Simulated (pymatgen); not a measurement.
# Na₂S: powder lines of still and of vibrating atoms

Na₂S in the cubic space group Fm3̄m, with a = 6.547 Å. The lines were computed for Cu Kα radiation (1.5418 Å) by kinematic theory, once with the atoms at rest and then with B factors that average 0.51 Å², 1.01 Å² and 2.02 Å². Each pattern is scaled to its strongest line; the right panel compares each line with its height for atoms at rest, relative to the line at the lowest angle.

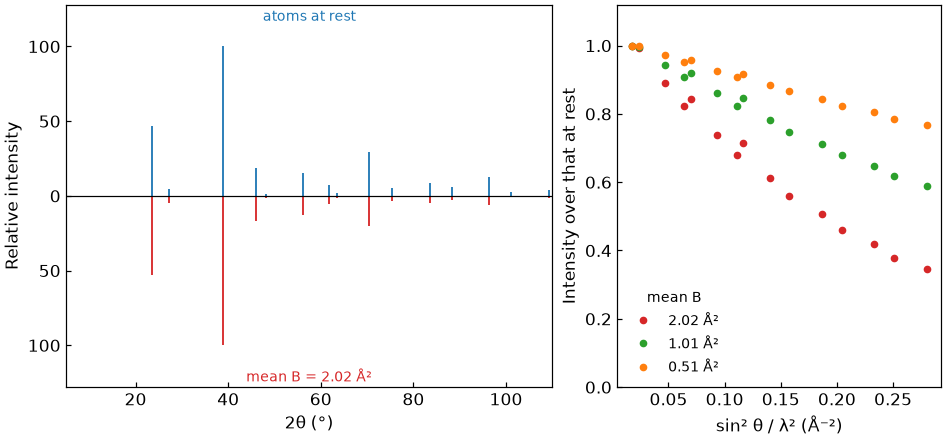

Thermal motion leaves every line where it is and weakens it by exp(−2B sin² θ/λ²), the more the higher the angle. (444) at 109.33°, the line at the highest angle that all runs share, keeps 35 % of its intensity when B averages 2.02 Å², measured against (111) at 23.54°. The formula with that mean B gives 35 %.

Wall times of the underlying runs (pymatgen, X-ray powder pattern, Na2S): 4 runs, 1.3 s each, on 1 thread of Arm Neoverse V2, shared host.
